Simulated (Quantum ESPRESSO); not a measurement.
# Counting the atoms in a cell of Rb

Rb in the cubic space group Im3̄m, with a = 5.375 Å. Cell and atoms were relaxed with LDA in Quantum ESPRESSO.

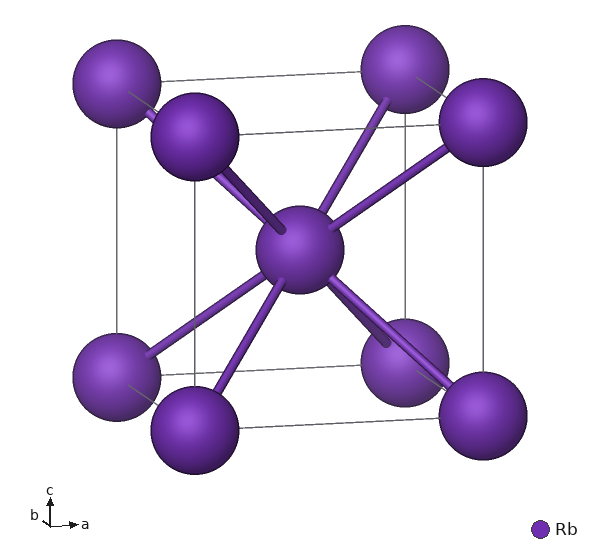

The picture shows more atoms than one cell owns: a corner is shared by eight cells, an edge by four and a face by two. That gives:

| element | place | drawn | share of each | atoms |
| --- | --- | --- | --- | --- |
| Rb | at a corner | 8 | 1/8 | 1 |
| Rb | inside | 1 | 1 | 1 |

So the cell holds 2 Rb.

Its volume is 155.33 Å³ and the atoms in it weigh 170.94 u, so the density is 170.94 × 1.6605 / 155.33 = 1.83 g/cm³.

Cost of the run (Quantum ESPRESSO's pw.x, cell relaxation, LDA, Rb, 1 atom, k-mesh 8×8×8, cutoff 612.3 eV): 58 s of wall time on 8 MPI ranks of Intel Xeon at 2.50GHz (Skylake/Cascade Lake), shared host.

[This study's Quantum ESPRESSO runs used version 7.5.]
